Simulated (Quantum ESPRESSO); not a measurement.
# Ta: electrical resistivity against temperature

Ta (space group Im3̄m, No. 229), a = 3.240 Å. Computed with LDA in Quantum ESPRESSO: phonons by linear response on 4 × 4 × 4 wavevectors and couplings interpolated to a 40 × 40 × 40 mesh.

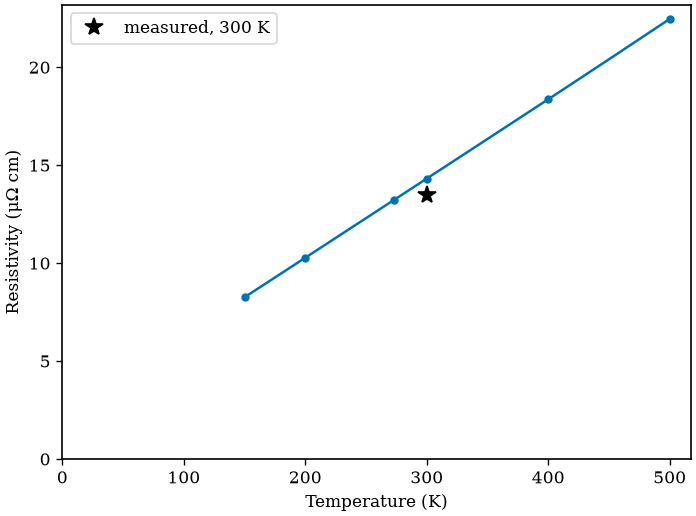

At 300 K scattering by phonons gives 14.3 μΩ cm. The measured resistivity of Ta is 13.5 μΩ cm, so the calculation is 6 % too high. Above room temperature the resistivity rises as T to the power 0.88, almost in proportion to T. Impurities, defects and surfaces, which add to the resistivity of a real sample, are left out.

Spin–orbit coupling is left out; with Ta in the crystal it can change these values noticeably.

Wall times in the study that this comes from, which may hold more runs than are used here (LDA, Ta, 1 atom, cutoff 789.1 eV), all on 8 MPI ranks of Arm Neoverse N1, shared host:

| program | run | k-mesh | q-mesh | fine q-mesh | dense mesh | wall time |
| --- | --- | --- | --- | --- | --- | --- |
| Quantum ESPRESSO's pw.x | SCF | 12×12×12 | – | – | – | 2.6 s |
| Quantum ESPRESSO's ph.x | phonons by linear response | 12×12×12 | 4×4×4 | – | – | 7.7 min |
| Quantum ESPRESSO's epw.x | resistivity from the Boltzmann equation | 8×8×8 | 4×4×4 | 20×20×20 | 40×40×40 | 50 min |

Each time is that of one step. Some steps read the files of earlier runs, which need not all be listed here.

[This study's Quantum ESPRESSO runs used version 7.5.]
